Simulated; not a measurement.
# C₃H₁₀GeO: Born-Oppenheimer dynamics

Aim: follow C₃H₁₀GeO for 50 steps with a Nosé-Hoover thermostat (1000 K) and see how far bonds stretch and how energy moves between motion and potential.

Computed with an electronic-structure code, Gaussian basis. Level: BLYP/6-31G* with D3(BJ) with three-body dispersion.

## (1) The geometry

The structure was relaxed beforehand with PBE0-D4 in a triple-zeta def2 set.

SMILES `[CH3][Ge]([CH3])([CH3])[OH]`, 15 atoms, charge 0, spin multiplicity 1.

Atoms are counted from 1 here; the program's logs count them from 0.

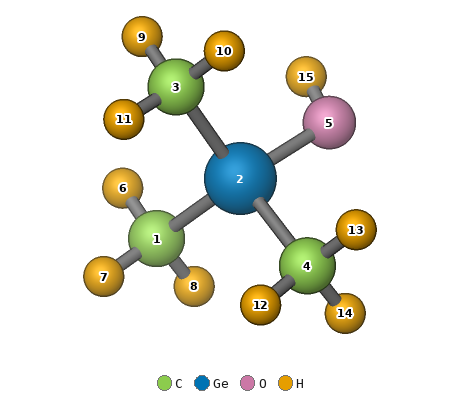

The geometry (carbon green, germanium blue, oxygen pink, hydrogen amber); atoms are numbered from 1 in the order of the file.

## (2) The run

in.yaml

```yaml
crystal:
  periodic: [false, false, false]
  atoms:
    - {symbol: C, position_ang: [-1.853697, 0.226721, 0.075129]}
    - {symbol: Ge, position_ang: [0.081973, 0.164081, -0.176691]}
    - {symbol: C, position_ang: [1.011801, 0.351800, 1.530451]}
    - {symbol: C, position_ang: [0.649414, -1.412510, -1.158415]}
    - {symbol: O, position_ang: [0.570127, 1.515300, -1.254070]}
    - {symbol: H, position_ang: [-2.148845, 1.148337, 0.580781]}
    - {symbol: H, position_ang: [-2.189836, -0.616968, 0.681876]}
    - {symbol: H, position_ang: [-2.359398, 0.183739, -0.890734]}
    - {symbol: H, position_ang: [0.714166, 1.273677, 2.034167]}
    - {symbol: H, position_ang: [2.090643, 0.377267, 1.369445]}
    - {symbol: H, position_ang: [0.777937, -0.486982, 2.189772]}
    - {symbol: H, position_ang: [0.410631, -2.321787, -0.603635]}
    - {symbol: H, position_ang: [1.726480, -1.378936, -1.328240]}
    - {symbol: H, position_ang: [0.147039, -1.450940, -2.125973]}
    - {symbol: H, position_ang: [0.349663, 2.376501, -0.894763]}
basis:
  gaussian: {orbitals: "6-31G*"}
hamiltonian: {xc: {name: BLYP}, dispersion: d3bjatm}
md: {timestep: 0.5 fs, n_steps: 50, ensemble: nvt_nose_hoover, temperature: 1000, initial_velocities: maxwell_boltzmann, seed: 948}
```

Command:

```sh
dft run in.yaml --threads 4 --pin off --events-out ev --progress --plain --max-ram 11315MiB
```

The program printed:

```text
Functional definition: BLYP
  name "BLYP"
  cite "Becke, Phys. Rev. A 38, 3098 (1988) doi:10.1103/PhysRevA.38.3098"
  cite "Lee, Yang & Parr, Phys. Rev. B 37, 785 (1988) doi:10.1103/PhysRevB.37.785"
  parameter beta = 0.0042
  parameter a = 0.04918
  parameter b = 0.132
  parameter c = 0.2533
  parameter d = 0.349
  exchange = b88_x(beta = beta)
  correlation = lyp_c(a = a, b = b, c = c, d = d)
1447 factors; their error is unknown
mean field evaluation 1: about -61809.8645 eV, gradient 1.0e2 eV
mean field evaluation 2: about -61769.1925 eV, gradient 1.7e2 eV
mean field evaluation 4: about -61831.4580 eV, gradient 8.4e0 eV
mean field evaluation 8: about -61831.5403 eV, gradient 2.6e-1 eV
mean field evaluation 16: about -61831.5404 eV, gradient 5.6e-5 eV
mean field -61831.54043785 eV, -2272.2672001676 hartree, gradient 5.6e-5 eV, S^2 0.000000; 0 other end points of the search recorded, 0 dependent functions left out
the calculation of the forces begins
reference -61831.54077703 eV, -2272.2672126321 hartree; 34, 34 occupied and 81, 81 virtual orbitals, 1447 factors
md step     0: t =     0.00 fs  T =  1000.0 K  F+E_penalty+E_count = -61832.17867380 eV  E_kin = 1.680380 eV  conserved = -61830.49829381 eV  (27 SCF iters)
these checks for a lower state are left out or cut short: starts, cluster_reference, orbital_swaps, neighbouring_geometries, increment
1447 factors; their error is unknown
mean field -61831.51824391 eV, -2272.2663845554 hartree, gradient 2.3e-5 eV, S^2 0.000000; 0 other end points of the search recorded, 0 dependent functions left out
the calculation of the forces begins
reference -61831.51858293 eV, -2272.2663970142 hartree; 34, 34 occupied and 81, 81 virtual orbitals, 1447 factors
md step     1: t =     0.50 fs  T =   987.2 K  F+E_penalty+E_count = -61832.15676823 eV  E_kin = 1.658927 eV  conserved = -61830.49784127 eV  (30 SCF iters, 3 dispersion substeps)
these checks for a lower state are left out or cut short: starts, cluster_reference, orbital_swaps, neighbouring_geometries, increment
1447 factors; their error is unknown
mean field -61831.44162445 eV, -2272.2635688421 hartree, gradient 2.4e-5 eV, S^2 0.000000; 0 other end points of the search recorded, 0 dependent functions left out
the calculation of the forces begins
reference -61831.44196341 eV, -2272.2635812987 hartree; 34, 34 occupied and 81, 81 virtual orbitals, 1447 factors
md step     2: t =     1.00 fs  T =   942.8 K  F+E_penalty+E_count = -61832.08035544 eV  E_kin = 1.584309 eV  conserved = -61830.49604850 eV  (30 SCF iters, 3 dispersion substeps)
[... from here on, the SCF cycles and remarks between the steps are left out ...]
md step     3: t =     1.50 fs  T =   882.4 K  F+E_penalty+E_count = -61831.97646518 eV  E_kin = 1.482762 eV  conserved = -61830.49371018 eV  (30 SCF iters, 3 dispersion substeps)
md step     4: t =     2.00 fs  T =   826.2 K  F+E_penalty+E_count = -61831.88035090 eV  E_kin = 1.388407 eV  conserved = -61830.49196486 eV  (30 SCF iters, 3 dispersion substeps)
md step     5: t =     2.50 fs  T =   789.8 K  F+E_penalty+E_count = -61831.81862091 eV  E_kin = 1.327089 eV  conserved = -61830.49157800 eV  (30 SCF iters, 3 dispersion substeps)
md step     6: t =     3.00 fs  T =   776.9 K  F+E_penalty+E_count = -61831.79785914 eV  E_kin = 1.305505 eV  conserved = -61830.49243763 eV  (31 SCF iters, 3 dispersion substeps)
md step     7: t =     3.50 fs  T =   780.9 K  F+E_penalty+E_count = -61831.80584420 eV  E_kin = 1.312194 eV  conserved = -61830.49378607 eV  (30 SCF iters, 3 dispersion substeps)
md step     8: t =     4.00 fs  T =   790.0 K  F+E_penalty+E_count = -61831.82226170 eV  E_kin = 1.327562 eV  conserved = -61830.49490220 eV  (31 SCF iters, 3 dispersion substeps)
md step     9: t =     4.50 fs  T =   794.0 K  F+E_penalty+E_count = -61831.82942770 eV  E_kin = 1.334198 eV  conserved = -61830.49551365 eV  (30 SCF iters, 3 dispersion substeps)
md step    10: t =     5.00 fs  T =   786.5 K  F+E_penalty+E_count = -61831.81692317 eV  E_kin = 1.321597 eV  conserved = -61830.49570513 eV  (30 SCF iters, 3 dispersion substeps)
md step    11: t =     5.50 fs  T =   765.2 K  F+E_penalty+E_count = -61831.78100141 eV  E_kin = 1.285867 eV  conserved = -61830.49562125 eV  (31 SCF iters, 3 dispersion substeps)
md step    12: t =     6.00 fs  T =   730.9 K  F+E_penalty+E_count = -61831.72282022 eV  E_kin = 1.228146 eV  conserved = -61830.49527863 eV  (30 SCF iters, 3 dispersion substeps)
md step    13: t =     6.50 fs  T =   687.0 K  F+E_penalty+E_count = -61831.64823857 eV  E_kin = 1.154385 eV  conserved = -61830.49458692 eV  (31 SCF iters, 3 dispersion substeps)
md step    14: t =     7.00 fs  T =   640.5 K  F+E_penalty+E_count = -61831.56888427 eV  E_kin = 1.076221 eV  conserved = -61830.49353377 eV  (32 SCF iters, 3 dispersion substeps)
md step    15: t =     7.50 fs  T =   601.4 K  F+E_penalty+E_count = -61831.50187710 eV  E_kin = 1.010532 eV  conserved = -61830.49236311 eV  (32 SCF iters, 3 dispersion substeps)
md step    16: t =     8.00 fs  T =   580.5 K  F+E_penalty+E_count = -61831.46579146 eV  E_kin = 0.975427 eV  conserved = -61830.49154204 eV  (31 SCF iters, 3 dispersion substeps)
md step    17: t =     8.50 fs  T =   585.2 K  F+E_penalty+E_count = -61831.47347975 eV  E_kin = 0.983336 eV  conserved = -61830.49149991 eV  (30 SCF iters, 3 dispersion substeps)
md step    18: t =     9.00 fs  T =   615.8 K  F+E_penalty+E_count = -61831.52557565 eV  E_kin = 1.034769 eV  conserved = -61830.49236758 eV  (31 SCF iters, 3 dispersion substeps)
md step    19: t =     9.50 fs  T =   664.4 K  F+E_penalty+E_count = -61831.60853484 eV  E_kin = 1.116427 eV  conserved = -61830.49390863 eV  (32 SCF iters, 3 dispersion substeps)
md step    20: t =    10.00 fs  T =   717.0 K  F+E_penalty+E_count = -61831.69830780 eV  E_kin = 1.204752 eV  conserved = -61830.49563378 eV  (30 SCF iters, 3 dispersion substeps)
md step    21: t =    10.50 fs  T =   757.8 K  F+E_penalty+E_count = -61831.76796914 eV  E_kin = 1.273371 eV  conserved = -61830.49698948 eV  (30 SCF iters, 3 dispersion substeps)
md step    22: t =    11.00 fs  T =   774.6 K  F+E_penalty+E_count = -61831.79640221 eV  E_kin = 1.301614 eV  conserved = -61830.49752201 eV  (31 SCF iters, 3 dispersion substeps)
md step    23: t =    11.50 fs  T =   762.6 K  F+E_penalty+E_count = -61831.77541756 eV  E_kin = 1.281526 eV  conserved = -61830.49698387 eV  (31 SCF iters, 3 dispersion substeps)
md step    24: t =    12.00 fs  T =   726.9 K  F+E_penalty+E_count = -61831.71346708 eV  E_kin = 1.221474 eV  conserved = -61830.49544696 eV  (31 SCF iters, 3 dispersion substeps)
md step    25: t =    12.50 fs  T =   681.1 K  F+E_penalty+E_count = -61831.63417275 eV  E_kin = 1.144554 eV  conserved = -61830.49343114 eV  (29 SCF iters, 3 dispersion substeps)
md step    26: t =    13.00 fs  T =   642.9 K  F+E_penalty+E_count = -61831.56805788 eV  E_kin = 1.080381 eV  conserved = -61830.49184517 eV  (31 SCF iters, 3 dispersion substeps)
md step    27: t =    13.50 fs  T =   626.0 K  F+E_penalty+E_count = -61831.53885804 eV  E_kin = 1.051863 eV  conserved = -61830.49152220 eV  (32 SCF iters, 3 dispersion substeps)
md step    28: t =    14.00 fs  T =   633.0 K  F+E_penalty+E_count = -61831.55137598 eV  E_kin = 1.063690 eV  conserved = -61830.49259052 eV  (31 SCF iters, 3 dispersion substeps)
md step    29: t =    14.50 fs  T =   655.0 K  F+E_penalty+E_count = -61831.58966277 eV  E_kin = 1.100628 eV  conserved = -61830.49434406 eV  (31 SCF iters, 3 dispersion substeps)
md step    30: t =    15.00 fs  T =   676.8 K  F+E_penalty+E_count = -61831.62725023 eV  E_kin = 1.137200 eV  conserved = -61830.49579854 eV  (31 SCF iters, 3 dispersion substeps)
md step    31: t =    15.50 fs  T =   685.3 K  F+E_penalty+E_count = -61831.64168862 eV  E_kin = 1.151566 eV  conserved = -61830.49633944 eV  (32 SCF iters, 3 dispersion substeps)
md step    32: t =    16.00 fs  T =   675.3 K  F+E_penalty+E_count = -61831.62402030 eV  E_kin = 1.134775 eV  conserved = -61830.49594721 eV  (32 SCF iters, 3 dispersion substeps)
md step    33: t =    16.50 fs  T =   649.6 K  F+E_penalty+E_count = -61831.57947194 eV  E_kin = 1.091611 eV  conserved = -61830.49505439 eV  (32 SCF iters, 3 dispersion substeps)
md step    34: t =    17.00 fs  T =   615.7 K  F+E_penalty+E_count = -61831.52122212 eV  E_kin = 1.034670 eV  conserved = -61830.49423386 eV  (32 SCF iters, 3 dispersion substeps)
md step    35: t =    17.50 fs  T =   581.0 K  F+E_penalty+E_count = -61831.46195249 eV  E_kin = 0.976287 eV  conserved = -61830.49382877 eV  (32 SCF iters, 3 dispersion substeps)
md step    36: t =    18.00 fs  T =   549.6 K  F+E_penalty+E_count = -61831.40869467 eV  E_kin = 0.923595 eV  conserved = -61830.49373811 eV  (32 SCF iters, 3 dispersion substeps)
md step    37: t =    18.50 fs  T =   523.4 K  F+E_penalty+E_count = -61831.36404850 eV  E_kin = 0.879577 eV  conserved = -61830.49358214 eV  (30 SCF iters, 3 dispersion substeps)
md step    38: t =    19.00 fs  T =   504.6 K  F+E_penalty+E_count = -61831.33139304 eV  E_kin = 0.847853 eV  conserved = -61830.49312349 eV  (32 SCF iters, 3 dispersion substeps)
md step    39: t =    19.50 fs  T =   497.3 K  F+E_penalty+E_count = -61831.31811765 eV  E_kin = 0.835647 eV  conserved = -61830.49253577 eV  (32 SCF iters, 3 dispersion substeps)
md step    40: t =    20.00 fs  T =   506.6 K  F+E_penalty+E_count = -61831.33302052 eV  E_kin = 0.851310 eV  conserved = -61830.49228119 eV  (32 SCF iters, 3 dispersion substeps)
md step    41: t =    20.50 fs  T =   534.4 K  F+E_penalty+E_count = -61831.37958002 eV  E_kin = 0.897964 eV  conserved = -61830.49273202 eV  (32 SCF iters, 3 dispersion substeps)
md step    42: t =    21.00 fs  T =   576.3 K  F+E_penalty+E_count = -61831.45054593 eV  E_kin = 0.968392 eV  conserved = -61830.49387389 eV  (32 SCF iters, 3 dispersion substeps)
md step    43: t =    21.50 fs  T =   622.0 K  F+E_penalty+E_count = -61831.52819419 eV  E_kin = 1.045273 eV  conserved = -61830.49531602 eV  (31 SCF iters, 3 dispersion substeps)
md step    44: t =    22.00 fs  T =   658.7 K  F+E_penalty+E_count = -61831.59021453 eV  E_kin = 1.106827 eV  conserved = -61830.49652377 eV  (31 SCF iters, 3 dispersion substeps)
md step    45: t =    22.50 fs  T =   675.3 K  F+E_penalty+E_count = -61831.61791794 eV  E_kin = 1.134808 eV  conserved = -61830.49703817 eV  (31 SCF iters, 3 dispersion substeps)
md step    46: t =    23.00 fs  T =   667.4 K  F+E_penalty+E_count = -61831.60335852 eV  E_kin = 1.121494 eV  conserved = -61830.49661003 eV  (31 SCF iters, 3 dispersion substeps)
md step    47: t =    23.50 fs  T =   638.7 K  F+E_penalty+E_count = -61831.55308306 eV  E_kin = 1.073316 eV  conserved = -61830.49532557 eV  (31 SCF iters, 3 dispersion substeps)
md step    48: t =    24.00 fs  T =   600.6 K  F+E_penalty+E_count = -61831.48658180 eV  E_kin = 1.009234 eV  conserved = -61830.49369868 eV  (31 SCF iters, 3 dispersion substeps)
md step    49: t =    24.50 fs  T =   567.2 K  F+E_penalty+E_count = -61831.42842002 eV  E_kin = 0.953036 eV  conserved = -61830.49250149 eV  (31 SCF iters, 3 dispersion substeps)
these checks for a lower state are left out or cut short: starts, cluster_reference, orbital_swaps, neighbouring_geometries, increment
1447 factors; their error is unknown
mean field -61830.78128814 eV, -2272.2393019303 hartree, gradient 1.3e-5 eV, S^2 0.000000; 0 other end points of the search recorded, 0 dependent functions left out
the calculation of the forces begins
reference -61830.78162559 eV, -2272.2393143313 hartree; 34, 34 occupied and 81, 81 virtual orbitals, 1447 factors
1447 factors; their error is unknown
mean field evaluation 416: about -61830.8526 eV, gradient 9.3e-2 eV
mean field -61830.78128814 eV, -2272.2393019303 hartree, gradient 1.3e-5 eV, S^2 0.000000; 1 other end points of the search recorded, 0 dependent functions left out
the calculation of the forces begins
reference -61830.78162559 eV, -2272.2393143313 hartree; 34, 34 occupied and 81, 81 virtual orbitals, 1447 factors
md step    50: t =    25.00 fs  T =   548.9 K  F+E_penalty+E_count = -61831.39683539 eV  E_kin = 0.922441 eV  conserved = -61830.49226579 eV  (30 SCF iters, 3 dispersion substeps)
Total energy: -61831.39717284 eV, -2272.2619352756 hartree
Atom 0 at    -1.859287     0.124955     0.348650 Å, force     0.934379     2.047994    -2.585012 eV/Å
Atom 1 at     0.057707     0.184843    -0.286233 Å, force     1.037089    -0.431402     2.075545 eV/Å
Atom 2 at     0.944284     0.282138     1.721798 Å, force    -1.069385     1.310637    -0.227135 eV/Å
Atom 3 at     0.705927    -1.513050    -1.121515 Å, force    -0.571506     0.424465    -0.923944 eV/Å
Atom 4 at     0.647342     1.676518    -1.276763 Å, force    -0.975312    -1.157467    -0.032588 eV/Å
Atom 5 at    -2.318410     1.053531    -0.021652 Å, force    -0.335897    -0.087324    -0.282350 eV/Å
Atom 6 at    -1.834846     0.250531     1.365713 Å, force     0.368203     0.181067     3.029577 eV/Å
Atom 7 at    -2.457242    -0.706125     0.124804 Å, force    -0.859965    -1.554900    -0.802012 eV/Å
Atom 8 at     0.730021     1.354154     2.165246 Å, force     0.117947    -1.809863    -0.620082 eV/Å
Atom 9 at     2.027582     0.135140     1.814537 Å, force     0.130019    -0.130997    -0.279142 eV/Å
Atom 10 at     0.419283    -0.506796     2.345883 Å, force     0.331481     0.771361    -0.546450 eV/Å
Atom 11 at     0.356267    -2.369594    -0.517895 Å, force     0.024718     0.113144    -0.153609 eV/Å
Atom 12 at     1.794022    -1.493198    -1.176271 Å, force     0.356231    -0.028321     0.173442 eV/Å
Atom 13 at     0.339314    -1.581314    -2.182377 Å, force     0.051160    -0.146823     0.700251 eV/Å
Atom 14 at     1.183125     2.153421    -0.631139 Å, force     0.460838     0.498429     0.473509 eV/Å
Dipole moment:    -0.038963    -0.175006     0.260958 e Å
```

It took 75 s on 4 threads of Arm Neoverse V2, shared host.

## (3) The trajectory

One row in 4; energies are counted from the first frame:

| time (fs) | T (K) | potential (meV) | conserved (meV) | Ge2–C3 (Å) |
| --- | --- | --- | --- | --- |
| 0.0 | 1000 | 0.0 | 0.00 | 1.953 |
| 2.0 | 826 | 298.3 | 6.33 | 1.994 |
| 4.0 | 790 | 356.4 | 3.39 | 2.036 |
| 6.0 | 731 | 455.9 | 3.01 | 2.078 |
| 8.0 | 580 | 712.9 | 6.75 | 2.116 |
| 10.0 | 717 | 480.4 | 2.66 | 2.146 |
| 12.0 | 727 | 465.2 | 2.85 | 2.167 |
| 14.0 | 633 | 627.3 | 5.70 | 2.183 |
| 16.0 | 675 | 554.7 | 2.35 | 2.197 |
| 18.0 | 550 | 770.0 | 4.56 | 2.208 |
| 20.0 | 507 | 845.7 | 6.01 | 2.214 |
| 22.0 | 659 | 588.5 | 1.77 | 2.212 |
| 24.0 | 601 | 692.1 | 4.59 | 2.203 |

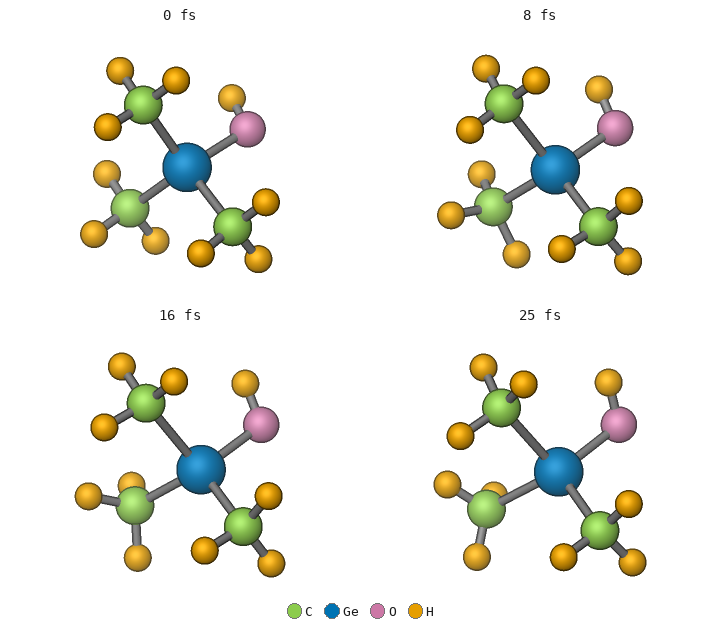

Four frames; sticks are those of the first frame.

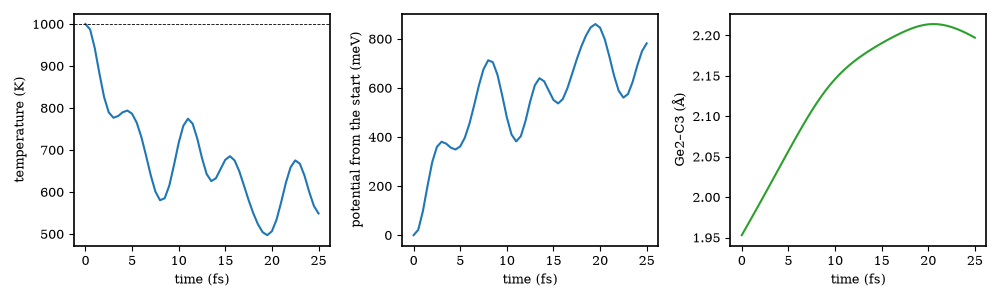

Temperature (the set value dashed), potential energy and the bond that swings most.

Positions (Å) and forces (eV/Å) at 25.0 fs:

```xyz
15

C    -1.859    0.125    0.349    0.934    2.048   -2.585
Ge    0.058    0.185   -0.286    1.037   -0.431    2.076
C     0.944    0.282    1.722   -1.069    1.311   -0.227
C     0.706   -1.513   -1.122   -0.572    0.424   -0.924
O     0.647    1.677   -1.277   -0.975   -1.157   -0.033
H    -2.318    1.054   -0.022   -0.336   -0.087   -0.282
H    -1.835    0.251    1.366    0.368    0.181    3.030
H    -2.457   -0.706    0.125   -0.860   -1.555   -0.802
H     0.730    1.354    2.165    0.118   -1.810   -0.620
H     2.028    0.135    1.815    0.130   -0.131   -0.279
H     0.419   -0.507    2.346    0.331    0.771   -0.546
H     0.356   -2.370   -0.518    0.025    0.113   -0.154
H     1.794   -1.493   -1.176    0.356   -0.028    0.173
H     0.339   -1.581   -2.182    0.051   -0.147    0.700
H     1.183    2.153   -0.631    0.461    0.498    0.474
```

## (4) Summary of results

| quantity | value |
| --- | --- |
| length | 50 steps of 0.5 fs |
| temperature, first and last frame | 1000, 549 K |
| temperature, second half | mean 607 K, from 497 to 685 K |
| swing of the potential | 861 meV |
| largest change of the conserved energy | 6.79 meV |
| range of Ge2–C3 | 1.953 to 2.214 Å |

In words: From 1000 K at the start the temperature swings between 497 and 1000 K: with 15 atoms it has no steady value yet; energy flows between kinetic and potential parts, and any thermostat adds or takes heat. The conserved energy moves by 6.79 meV, 0.8 % of the potential's swing, so the step is short enough for this stretch. Ge2–C3 swings most, by 0.26 Å; no bond breaks. A run of 25 fs gives no averages.
